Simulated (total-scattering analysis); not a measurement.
# Isotope substitution in liquid LiCl

Liquid LiCl at 1670 K, in a periodic box of 512 atoms; classical molecular dynamics, Lennard-Jones and Coulomb ion parameters for SPC/E (Joung and Cheatham, J. Phys. Chem. B 112, 9020 (2008)), full charges. The density is 1.03 g/cm³. All curves are averages over 5.2 ps. F(Q) was worked out twice from the same atoms, with all Cl as ³⁵Cl and as ³⁷Cl.

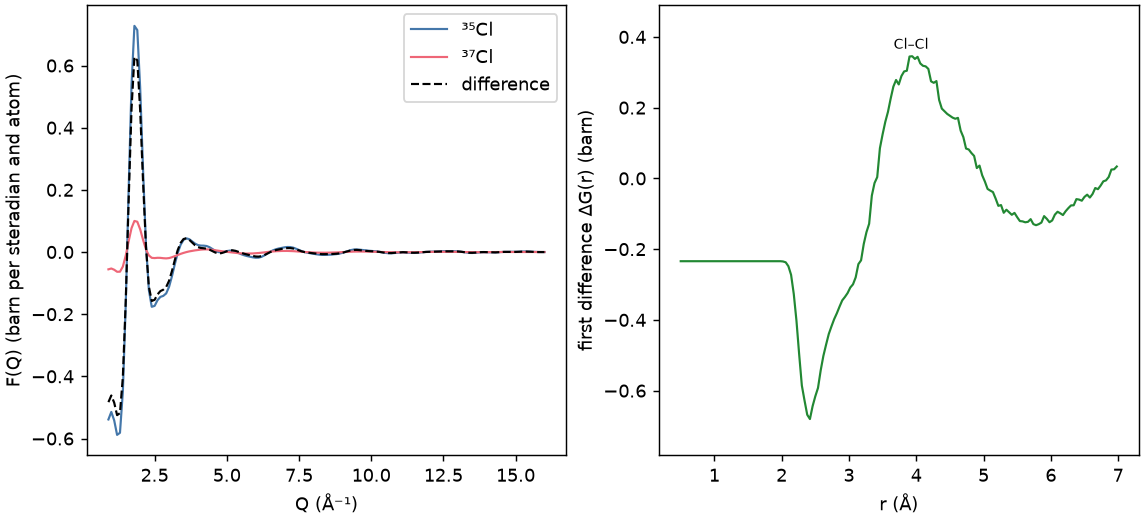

³⁵Cl scatters neutrons with a length of 11.70 fm, ³⁷Cl with 3.08 fm. All other atoms scatter as before, so in the difference of the two F(Q) every pair without Cl cancels. The right panel shows the same difference by distance, taken straight from the pair functions: a peak at 3.92 Å for Cl–Cl.

Values given without a source come from calculations.

Run time: 82 s on 1 thread of Arm Neoverse V2, shared host (LAMMPS, dynamics of 58122 steps in all, LiCl, 512 atoms).
